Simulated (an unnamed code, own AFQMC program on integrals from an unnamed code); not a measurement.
# ZrB (quartet): AFQMC on the coupled-cluster ladder at distance Zr1–B2 = 2.019 Å, def2-SVP

How near does AFQMC come to the top of the ladder for ZrB (quartet)?

Method: def2-SVP, frozen cores; program: unnamed code, Gaussian basis, and an in-house AFQMC program on its integrals; all values are calculated.

To be run: PBE (unrestricted); r2SCAN (unrestricted); PBE0 (unrestricted); B3LYP (unrestricted); wB97M-V (unrestricted); B2PLYP (unrestricted); CCSD(T) on UHF; CCSDT(Q) on UHF; Phaseless AFQMC, single-determinant trial on UHF; Free-projection AFQMC, CISD trial on UHF.

3 further runs of the same task are left out: 3 that didn't finish.

**1. The geometry**

The geometry derives from a PBE0/def2-TZVP stationary point (not a proven minimum). One bond is set to the value named and the two fragments are kept rigid. No spin-orbit coupling is included. Elements past krypton take def2 core potentials.

2 atoms, charge 0, spin multiplicity 4.

Atoms are counted from 1 here; the program's logs count them from 0.

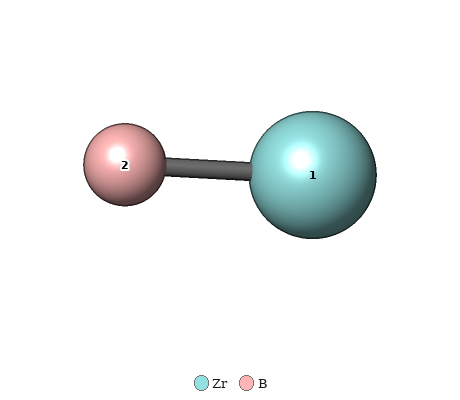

The structure; zirconium light teal, boron pink; atoms are numbered from 1 in the order of the file.

Coordinates:

```xyz
2
charge 0, multiplicity 4
Zr    0.0000    0.0000    0.0000
B     0.0000    0.0000    2.0189
```

**2. PBE (unrestricted)**

in.yaml

```yaml
crystal:
  periodic: [false, false, false]
  atoms:
    - {symbol: Zr, position_ang: [0.000000, 0.000000, 0.000000]}
    - {symbol: B, position_ang: [0.000000, 0.000000, 2.018882]}
basis:
  gaussian: {orbitals: def2-SVP}
magnetization: {spin_polarized: true, initial_magnetization: 3}
hamiltonian: {xc: {name: PBE}}
output: {orbitals: {seedname: orbitals}}
```

Run with:

```console
> dft run in.yaml --threads 1 --pin off --events-out ev --progress --plain --max-ram 1382MiB
```

Standard output:

```text
Functional definition: PBE
  name "PBE"
  cite "Perdew, Burke & Ernzerhof, Phys. Rev. Lett. 77, 3865 (1996) doi:10.1103/PhysRevLett.77.3865"
  parent pbe
  parameter kappa = 0.804
  parameter beta = 0.06672455060314922
  exchange = pbe_x(kappa = kappa, mu = beta*pi^2/3)
  correlation = pbe_c(beta = beta)
432 factors; their error is unknown
mean field evaluation 1: about -1942.0327 eV, gradient 2.9e1 eV
mean field evaluation 2: about -1875.8283 eV, gradient 7.4e1 eV
mean field evaluation 4: about -1935.7490 eV, gradient 3.7e1 eV
mean field evaluation 8: about -1948.1223 eV, gradient 2.8e-1 eV
mean field evaluation 16: about -1948.1087 eV, gradient 3.1e-4 eV
mean field evaluation 32: about -1948.1151 eV, gradient 1.6e-4 eV
mean field evaluation 64: about -1947.5250 eV, gradient 1.2e-5 eV
mean field evaluation 96: about -1947.5833 eV, gradient 8.5e-1 eV
mean field evaluation 128: about -1946.3821 eV, gradient 1.0e1 eV
mean field evaluation 160: about -1947.9806 eV, gradient 1.2e0 eV
mean field evaluation 192: about -1947.5527 eV, gradient 1.3e0 eV
mean field -1948.11509324 eV, -71.5919091968 hartree, gradient 3.5e-6 eV, S^2 3.920672; 17 other end points of the search recorded, 0 dependent functions left out
reference -1948.11513064 eV, -71.5919105713 hartree; 10, 7 occupied and 35, 38 virtual orbitals, 432 factors
Total energy: -1948.11513064 eV, -71.5919105713 hartree
```

Wall time 19 s (1 thread of Arm Neoverse V2, shared host).

From the report: ⟨S²⟩ of the determinant 3.921 (pure quartet: 3.75).

**3. r2SCAN (unrestricted)**

in.yaml, as its differences from that of step 2:

```diff
@@ -8,3 +8,2 @@
 magnetization: {spin_polarized: true, initial_magnetization: 3}
-hamiltonian: {xc: {name: PBE}}
-output: {orbitals: {seedname: orbitals}}
+hamiltonian: {xc: {name: r2SCAN}}
```

Launched as before.

Standard output:

```text
Functional definition: r2SCAN
  name "r2SCAN"
  cite "Furness, Kaplan, Ning, Perdew & Sun, J. Phys. Chem. Lett. 11, 8208 (2020) doi:10.1021/acs.jpclett.0c02405"
  cite "Furness, Kaplan, Ning, Perdew & Sun, J. Phys. Chem. Lett. 11, 9248 (2020) doi:10.1021/acs.jpclett.0c03077"
  parent r2scan
  parameter k0 = 0.174
  parameter k1 = 0.065
  parameter a1 = 4.9479
  exchange = r2scan_x(k0 = k0, k1 = k1, a1 = a1)
  correlation = r2scan_c
432 factors; their error is unknown
mean field evaluation 1: about -1943.6899 eV, gradient 2.6e1 eV
mean field evaluation 2: about -1893.2930 eV, gradient 7.1e1 eV
mean field evaluation 4: about -1945.0077 eV, gradient 2.2e1 eV
mean field evaluation 8: about -1948.8707 eV, gradient 3.5e-1 eV
mean field evaluation 16: about -1948.8580 eV, gradient 3.1e-3 eV
mean field evaluation 32: about -1948.9204 eV, gradient 8.0e-3 eV
mean field evaluation 64: about -1946.3158 eV, gradient 1.7e1 eV
mean field evaluation 96: about -1948.8362 eV, gradient 9.6e-1 eV
mean field evaluation 128: about -1948.8245 eV, gradient 9.3e-1 eV
mean field evaluation 160: about -1948.8578 eV, gradient 1.1e-1 eV
mean field evaluation 192: about -1948.8580 eV, gradient 4.3e-3 eV
mean field evaluation 224: about -1948.8580 eV, gradient 1.8e-6 eV
mean field evaluation 256: about -1948.9173 eV, gradient 2.2e-1 eV
mean field evaluation 288: about -1948.9157 eV, gradient 5.8e-1 eV
mean field evaluation 320: about -1948.6388 eV, gradient 6.4e-2 eV
mean field -1948.92044693 eV, -71.6215053991 hartree, gradient 6.7e-6 eV, S^2 4.265426; 21 other end points of the search recorded, 0 dependent functions left out
reference -1948.92047385 eV, -71.6215063884 hartree; 10, 7 occupied and 35, 38 virtual orbitals, 432 factors
Total energy: -1948.92047385 eV, -71.6215063884 hartree
```

Run time: 52 s. Hardware: 1 thread of Arm Neoverse V2, shared host.

From the report: ⟨S²⟩ of the determinant 4.265 (pure quartet: 3.75). The determinant is far from a pure spin state, so its energy mixes those of several spin states (harmless only where they are near-degenerate, as at dissociation).

**4. PBE0 (unrestricted)**

in.yaml, as its differences from that of step 3:

```diff
@@ -8,2 +8,3 @@
 magnetization: {spin_polarized: true, initial_magnetization: 3}
-hamiltonian: {xc: {name: r2SCAN}}
+hamiltonian: {xc: {name: PBE0}}
+output: {orbitals: {seedname: orbitals}}
```

The command is unchanged.

Standard output:

```text
Functional definition: PBE0
  name "PBE0"
  cite "Adamo & Barone, J. Chem. Phys. 110, 6158 (1999) doi:10.1063/1.478522"
  cite "Perdew, Burke & Ernzerhof, Phys. Rev. Lett. 77, 3865 (1996) doi:10.1103/PhysRevLett.77.3865"
  parent pbe
  parameter a = 0.25
  parameter kappa = 0.804
  parameter beta = 0.06672455060314922
  exchange = (1 - a)*pbe_x(kappa = kappa, mu = beta*pi^2/3) + a*exact_x
  correlation = pbe_c(beta = beta)
474 factors; integrals over basis functions are off by at most 9.3e-4 eV
mean field evaluation 1: about -1942.7911 eV, gradient 2.6e1 eV
mean field evaluation 2: about -1914.0647 eV, gradient 6.2e1 eV
mean field evaluation 4: about -1946.9554 eV, gradient 7.5e0 eV
mean field evaluation 8: about -1947.4153 eV, gradient 2.2e-1 eV
mean field evaluation 16: about -1947.4244 eV, gradient 1.1e-2 eV
mean field evaluation 32: about -1947.4202 eV, gradient 7.3e-1 eV
mean field evaluation 64: about -1947.4006 eV, gradient 3.0e-1 eV
mean field -1947.42574070 eV, -71.5665759580 hartree, gradient 8.6e-6 eV, S^2 3.844792; 8 other end points of the search recorded, 0 dependent functions left out
reference -1947.42576836 eV, -71.5665769745 hartree; 10, 7 occupied and 35, 38 virtual orbitals, 474 factors
Total energy: -1947.42576836 eV, -71.5665769745 hartree
```

It took 7.5 s on 1 thread of Arm Neoverse V2, shared host.

From the report: ⟨S²⟩ of the determinant 3.845 (pure quartet: 3.75).

**5. B3LYP (unrestricted)**

in.yaml, as its differences from that of step 4:

```diff
@@ -8,3 +8,2 @@
 magnetization: {spin_polarized: true, initial_magnetization: 3}
-hamiltonian: {xc: {name: PBE0}}
-output: {orbitals: {seedname: orbitals}}
+hamiltonian: {xc: {name: B3LYP}}
```

The command is unchanged.

Standard output:

```text
Functional definition: B3LYP
  name "B3LYP"
  cite "Stephens, Devlin, Chabalowski & Frisch, J. Phys. Chem. 98, 11623 (1994) doi:10.1021/j100096a001"
  cite "Becke, Phys. Rev. A 38, 3098 (1988) doi:10.1103/PhysRevA.38.3098"
  cite "Lee, Yang & Parr, Phys. Rev. B 37, 785 (1988) doi:10.1103/PhysRevB.37.785"
  cite "Vosko, Wilk & Nusair, Can. J. Phys. 58, 1200 (1980) doi:10.1139/p80-159"
  parameter a0 = 0.2
  parameter ax = 0.72
  parameter ac = 0.81
  exchange = (1 - a0 - ax)*slater_x + ax*b88_x + a0*exact_x
  correlation = (1 - ac)*vwn_rpa_c + ac*lyp_c
476 factors; their error is unknown
mean field evaluation 1: about -1943.9749 eV, gradient 2.7e1 eV
mean field evaluation 2: about -1897.1946 eV, gradient 7.2e1 eV
mean field evaluation 4: about -1948.3553 eV, gradient 1.1e1 eV
mean field evaluation 8: about -1949.1960 eV, gradient 1.1e-1 eV
mean field evaluation 16: about -1949.2100 eV, gradient 2.7e-3 eV
mean field evaluation 32: about -1949.2112 eV, gradient 4.5e-2 eV
mean field evaluation 64: about -1949.1031 eV, gradient 2.0e-6 eV
mean field -1949.21130341 eV, -71.6321941774 hartree, gradient 5.4e-6 eV, S^2 3.835638; 10 other end points of the search recorded, 0 dependent functions left out
reference -1949.21148006 eV, -71.6322006692 hartree; 10, 7 occupied and 35, 38 virtual orbitals, 476 factors
Total energy: -1949.21148006 eV, -71.6322006692 hartree
```

Wall time 11 s (1 thread of Arm Neoverse V2, shared host).

From the report: ⟨S²⟩ of the determinant 3.836 (pure quartet: 3.75).

**6. wB97M-V (unrestricted)**

in.yaml, as its differences from that of step 5:

```diff
@@ -8,2 +8,3 @@
 magnetization: {spin_polarized: true, initial_magnetization: 3}
-hamiltonian: {xc: {name: B3LYP}}
+hamiltonian: {xc: {name: wB97M-V}}
+output: {orbitals: {seedname: orbitals}}
```

The command is unchanged.

Standard output:

```text
Functional definition: wB97M-V
  name "wB97M-V"
  cite "Mardirossian & Head-Gordon, J. Chem. Phys. 144, 214110 (2016) doi:10.1063/1.4952647"
  cite "Becke, J. Chem. Phys. 107, 8554 (1997) doi:10.1063/1.475007"
  cite "Vydrov & Van Voorhis, J. Chem. Phys. 133, 244103 (2010) doi:10.1063/1.3521275"
  # Of w^i u^j: cxij and so on, Table III.
  parameter omega = 0.3/bohr
  parameter cx = 0.15
  parameter cx01 = 1.007
  parameter cx10 = 0.259
  parameter css00 = 0.443
  parameter css04 = -1.437
  parameter css10 = -4.535
  parameter css20 = -3.390
  parameter css43 = 4.278
  parameter cos00 = 1.000
  parameter cos10 = 1.358
  parameter cos20 = 2.924
  parameter cos21 = -8.812
  parameter cos60 = -1.390
  parameter cos61 = 9.142
  parameter b = 6.0
  parameter c = 0.01
  gx(w, u) = 1 - cx + cx01*u + cx10*w
  gss(w, u) = css00 + css04*u^4 + css10*w + css20*w^2 + css43*w^4*u^3
  gos(w, u) = cos00 + cos10*w + (cos20 + cos21*u)*w^2 + (cos60 + cos61*u)*w^6
  exchange = spin_sum(e_x_unif_sr(omega)*gx(b97_w, b97_u_x)) + cx*exact_x_sr(omega) + exact_x_lr(omega)
  correlation = spin_sum(e_c_pw_mod_same_spin*gss(b97_w, b97_u_same))
      + integral(e_c_pw_mod_opposite_spin*gos(b97_w_opposite, b97_u_opposite)) + vv10(b, c)
461 factors; their error is unknown
134 factors; integrals over basis functions are off by at most 6.7e-5 eV
mean field evaluation 1: about -1942.1758 eV, gradient 2.2e1 eV
mean field evaluation 2: about -1939.1710 eV, gradient 3.1e1 eV
mean field evaluation 4: about -1945.6560 eV, gradient 1.2e0 eV
mean field evaluation 8: about -1945.7346 eV, gradient 2.4e-1 eV
mean field evaluation 16: about -1945.7561 eV, gradient 1.1e-2 eV
mean field evaluation 32: about -1945.7561 eV, gradient 6.7e-5 eV
mean field evaluation 64: about -1943.7208 eV, gradient 9.7e0 eV
mean field evaluation 96: about -1945.6160 eV, gradient 3.2e0 eV
mean field -1945.80875313 eV, -71.5071527609 hartree, gradient 2.4e-6 eV, S^2 4.159424; 12 other end points of the search recorded, 0 dependent functions left out
reference -1945.80878954 eV, -71.5071540991 hartree; 10, 7 occupied and 35, 38 virtual orbitals, 461 factors
Total energy: -1945.80878954 eV, -71.5071540991 hartree
```

Wall time 50 s (1 thread of Arm Neoverse V2, shared host); peak memory 0.27 GiB.

From the report: ⟨S²⟩ of the determinant 4.159 (pure quartet: 3.75).

**7. B2PLYP (unrestricted)**

in.yaml, as its differences from that of step 6:

```diff
@@ -8,3 +8,3 @@
 magnetization: {spin_polarized: true, initial_magnetization: 3}
-hamiltonian: {xc: {name: wB97M-V}}
-output: {orbitals: {seedname: orbitals}}
+hamiltonian: {xc: {name: B2PLYP}}
+correlation: {electrons: outside_noble_gas}
```

Launched as before.

Standard output:

```text
Functional definition: B2PLYP
  name "B2PLYP"
  cite "Grimme, J. Chem. Phys. 124, 034108 (2006) doi:10.1063/1.2148954"
  cite "Becke, Phys. Rev. A 38, 3098 (1988) doi:10.1103/PhysRevA.38.3098"
  cite "Lee, Yang & Parr, Phys. Rev. B 37, 785 (1988) doi:10.1103/PhysRevB.37.785"
  parameter a = 0.53
  parameter c = 0.27
  exchange = (1 - a)*b88_x + a*exact_x
  correlation = (1 - c)*lyp_c + c*(mp2_os + mp2_ss)
474 factors; integrals over basis functions are off by at most 9.3e-4 eV
mean field evaluation 1: about -1937.7754 eV, gradient 2.4e1 eV
mean field evaluation 2: about -1937.9127 eV, gradient 2.4e1 eV
mean field evaluation 4: about -1941.8122 eV, gradient 3.7e0 eV
mean field evaluation 8: about -1941.9771 eV, gradient 5.4e-1 eV
mean field evaluation 16: about -1942.0083 eV, gradient 7.0e-2 eV
mean field evaluation 32: about -1942.0109 eV, gradient 1.8e-4 eV
mean field evaluation 64: about -1942.0127 eV, gradient 1.5e-5 eV
mean field evaluation 96: about -1942.0349 eV, gradient 4.5e-1 eV
mean field evaluation 128: about -1942.0125 eV, gradient 5.5e-2 eV
mean field evaluation 160: about -1941.9890 eV, gradient 4.0e-1 eV
mean field evaluation 192: about -1940.0784 eV, gradient 9.0e0 eV
mean field evaluation 224: about -1939.1768 eV, gradient 8.8e-1 eV
mean field evaluation 256: about -1941.8090 eV, gradient 1.8e-4 eV
mean field evaluation 288: about -1941.2941 eV, gradient 6.9e0 eV
mean field evaluation 320: about -1942.0743 eV, gradient 9.6e-2 eV
mean field evaluation 352: about -1941.8487 eV, gradient 1.3e0 eV
mean field -1942.07438016 eV, -71.3699170855 hartree, gradient 5.6e-6 eV, S^2 4.474043; 22 other end points of the search recorded, 0 dependent functions left out
5 core orbitals not correlated: weight in the atoms' cores, before any rotation towards them, 0.996 or more for the frozen orbitals, at most 0.002 for the correlated occupied ones
reference -1942.07448951 eV, -71.3699211040 hartree; 5, 2 occupied and 35, 38 virtual orbitals, 474 factors
second order -4.31498640 eV of doubles, -0.00000000 eV of singles
Total energy: -1943.23953584 eV, -71.4127357669 hartree
```

It took 46 s on 1 thread of Arm Neoverse V2, shared host.

From the report: ⟨S²⟩ of the determinant 4.474 (pure quartet: 3.75). The determinant is far from a pure spin state, so its energy mixes those of several spin states (harmless only where they are near-degenerate, as at dissociation).

**8. CCSD(T) on UHF**

in.yaml, as its differences from that of step 7:

```diff
@@ -8,3 +8,2 @@
 magnetization: {spin_polarized: true, initial_magnetization: 3}
-hamiltonian: {xc: {name: B2PLYP}}
-correlation: {electrons: outside_noble_gas}
+correlation: {method: ccsd_t, electrons: outside_noble_gas, hamiltonian_folder: ham}
```

Same command.

Standard output:

```text
Functional definition: HF
  name "HF"
  cite "Fock, Z. Phys. 61, 126 (1930) doi:10.1007/BF01340294"
  parent pbe
  exchange = exact_x
  correlation = 0
474 factors; integrals over basis functions are off by at most 9.3e-4 eV
mean field evaluation 1: about -1928.5514 eV, gradient 1.4e1 eV
mean field evaluation 2: about -1928.6226 eV, gradient 1.4e1 eV
mean field evaluation 4: about -1930.5361 eV, gradient 1.9e0 eV
mean field evaluation 8: about -1930.7065 eV, gradient 6.7e-1 eV
mean field evaluation 16: about -1930.7455 eV, gradient 7.5e-2 eV
mean field evaluation 32: about -1930.7506 eV, gradient 2.3e-3 eV
mean field evaluation 64: about -1927.7893 eV, gradient 1.6e1 eV
mean field evaluation 96: about -1931.0364 eV, gradient 2.0e-3 eV
mean field evaluation 128: about -1930.7883 eV, gradient 5.6e-1 eV
mean field evaluation 160: about -1930.8693 eV, gradient 3.5e-1 eV
mean field evaluation 192: about -1930.7443 eV, gradient 2.5e-1 eV
mean field evaluation 224: about -1930.3975 eV, gradient 1.3e0 eV
mean field evaluation 256: about -1930.4887 eV, gradient 1.9e0 eV
mean field evaluation 288: about -1927.5946 eV, gradient 1.2e1 eV
mean field evaluation 320: about -1930.7436 eV, gradient 9.8e-2 eV
mean field evaluation 352: about -1930.8155 eV, gradient 6.2e-1 eV
mean field evaluation 384: about -1926.2024 eV, gradient 1.8e1 eV
mean field evaluation 416: about -1931.0584 eV, gradient 2.9e-5 eV
mean field evaluation 448: about -1930.7517 eV, gradient 2.9e-6 eV
mean field evaluation 480: about -1929.0510 eV, gradient 7.3e0 eV
mean field evaluation 512: about -1930.3380 eV, gradient 3.4e0 eV
mean field evaluation 544: about -1930.9149 eV, gradient 1.2e-1 eV
mean field evaluation 576: about -1930.9181 eV, gradient 7.5e-1 eV
mean field evaluation 608: about -1930.8603 eV, gradient 1.1e0 eV
mean field evaluation 640: about -1930.9212 eV, gradient 2.5e-1 eV
mean field evaluation 672: about -1930.9228 eV, gradient 3.7e-2 eV
mean field evaluation 704: about -1929.9364 eV, gradient 8.3e0 eV
mean field evaluation 736: about -1928.5383 eV, gradient 4.9e0 eV
mean field evaluation 768: about -1929.8065 eV, gradient 1.8e0 eV
mean field evaluation 800: about -1929.6226 eV, gradient 8.0e-1 eV
mean field evaluation 832: about -1929.4817 eV, gradient 1.1e0 eV
mean field evaluation 864: about -1930.6182 eV, gradient 2.1e-1 eV
mean field evaluation 896: about -1930.1633 eV, gradient 1.4e0 eV
mean field evaluation 928: about -1929.6166 eV, gradient 6.0e-1 eV
mean field evaluation 960: about -1929.6987 eV, gradient 3.0e-3 eV
mean field evaluation 992: about -1930.4866 eV, gradient 6.8e-1 eV
mean field evaluation 1024: about -1929.7505 eV, gradient 9.0e-1 eV
mean field evaluation 1056: about -1929.7773 eV, gradient 5.8e-1 eV
mean field evaluation 1088: about -1930.9095 eV, gradient 2.1e-1 eV
mean field evaluation 1120: about -1930.9151 eV, gradient 2.1e-2 eV
mean field evaluation 1152: about -1930.7517 eV, gradient 8.6e-3 eV
mean field evaluation 1184: about -1931.0584 eV, gradient 1.3e-3 eV
mean field evaluation 1216: about -1929.8167 eV, gradient 1.2e0 eV
mean field evaluation 1248: about -1929.4674 eV, gradient 9.6e-1 eV
mean field evaluation 1280: about -1929.5890 eV, gradient 6.9e-3 eV
mean field evaluation 1312: about -1929.5892 eV, gradient 2.2e-2 eV
mean field evaluation 1344: about -1929.9455 eV, gradient 9.3e-1 eV
mean field evaluation 1376: about -1929.8171 eV, gradient 5.3e-1 eV
mean field evaluation 1408: about -1930.7440 eV, gradient 3.2e-1 eV
mean field evaluation 1440: about -1929.6268 eV, gradient 3.2e-1 eV
mean field evaluation 1472: about -1929.5877 eV, gradient 6.7e-2 eV
mean field evaluation 1504: about -1930.9051 eV, gradient 4.0e-1 eV
mean field evaluation 1536: about -1929.5678 eV, gradient 3.1e-1 eV
mean field evaluation 1568: about -1928.4641 eV, gradient 1.2e1 eV
mean field evaluation 1600: about -1927.5311 eV, gradient 1.1e1 eV
mean field evaluation 1632: about -1928.6280 eV, gradient 1.3e1 eV
mean field evaluation 1664: about -1926.7050 eV, gradient 1.3e1 eV
mean field evaluation 1696: about -1927.9242 eV, gradient 6.6e0 eV
mean field evaluation 1728: about -1929.9747 eV, gradient 7.7e0 eV
mean field evaluation 1760: about -1930.8484 eV, gradient 3.0e-1 eV
mean field evaluation 1792: about -1928.9981 eV, gradient 7.5e0 eV
mean field evaluation 1824: about -1929.6237 eV, gradient 3.5e-1 eV
mean field -1931.05838069 eV, -70.9650865721 hartree, gradient 8.7e-6 eV, S^2 4.589453; 29 other end points of the search recorded, 0 dependent functions left out
determinant -1931.05838069 eV, -70.9650865721 hartree, with singles and doubles -1934.72500729 eV, -71.0998326143 hartree
determinant -1931.03636783 eV, -70.9642776144 hartree, with singles and doubles -1934.33236660 eV, -71.0854033351 hartree
determinant -1930.92291079 eV, -70.9601081448 hartree, with singles and doubles -1934.40233098 eV, -71.0879744786 hartree
determinant -1930.92269808 eV, -70.9601003282 hartree, with singles and doubles -1934.26595786 eV, -71.0829628589 hartree
determinant -1930.91515800 eV, -70.9598232353 hartree, with singles and doubles -1934.26308140 eV, -71.0828571509 hartree
determinant -1930.77523139 eV, -70.9546810270 hartree, with singles and doubles -1934.80892742 eV, -71.1029166220 hartree
determinant -1930.75169443 eV, -70.9538160599 hartree, with singles and doubles -1934.80953873 eV, -71.1029390872 hartree
determinant -1930.62653423 eV, -70.9492165071 hartree, with singles and doubles -1934.84717835 eV, -71.1043223180 hartree
determinant -1929.69865090 eV, -70.9151174238 hartree, with singles and doubles -1933.73449866 eV, -71.0634320933 hartree
determinant -1931.05838069 eV, -70.9650865721 hartree, with singles and doubles -1934.74402230 eV, -71.1005314031 hartree
determinant -1931.03636783 eV, -70.9642776144 hartree, with singles and doubles -1934.36292332 eV, -71.0865262736 hartree
determinant -1930.92291079 eV, -70.9601081448 hartree, with singles and doubles -1934.46934414 eV, -71.0904371668 hartree
determinant -1930.77523139 eV, -70.9546810270 hartree, with singles and doubles -1934.83188878 eV, -71.1037604364 hartree
determinant -1930.75169443 eV, -70.9538160599 hartree, with singles and doubles -1934.83461718 eV, -71.1038607034 hartree
determinant -1930.62653423 eV, -70.9492165071 hartree, with singles and doubles -1934.84971494 eV, -71.1044155357 hartree
5 core orbitals not correlated: weight in the atoms' cores, before any rotation towards them, 0.995 or more for the frozen orbitals, at most 0.003 for the correlated occupied ones
reference -1930.62653429 eV, -70.9492165096 hartree; 5, 2 occupied and 35, 38 virtual orbitals, 474 factors
second order -3.79866855 eV of doubles, -0.00000000 eV of singles
cycle   1  -4.22321747 eV  change   -3.7e-5 eV  update   1.3e-4
cycle   2  -4.22320747 eV  change    1.0e-5 eV  update   4.0e-5
cycle   3  -4.22318928 eV  change    1.8e-5 eV  update   2.6e-5
cycle   4  -4.22318164 eV  change    7.6e-6 eV  update   1.3e-5
cycle   5  -4.22317590 eV  change    5.7e-6 eV  update   7.1e-6
perturbative correction -0.29352085 eV, -0.0107866921 hartree
Total energy: -1935.14323103 eV, -71.1152020533 hartree
```

It took 16 s on 1 thread of Arm Neoverse V2, shared host.

From the report: ⟨S²⟩ of the determinant 3.775 (pure quartet: 3.75); correlation -4.5167 eV; T1 0.049; largest double amplitude 0.09.

This run also writes the integrals to the folder ham.

(Continued in part 2 of 2.)
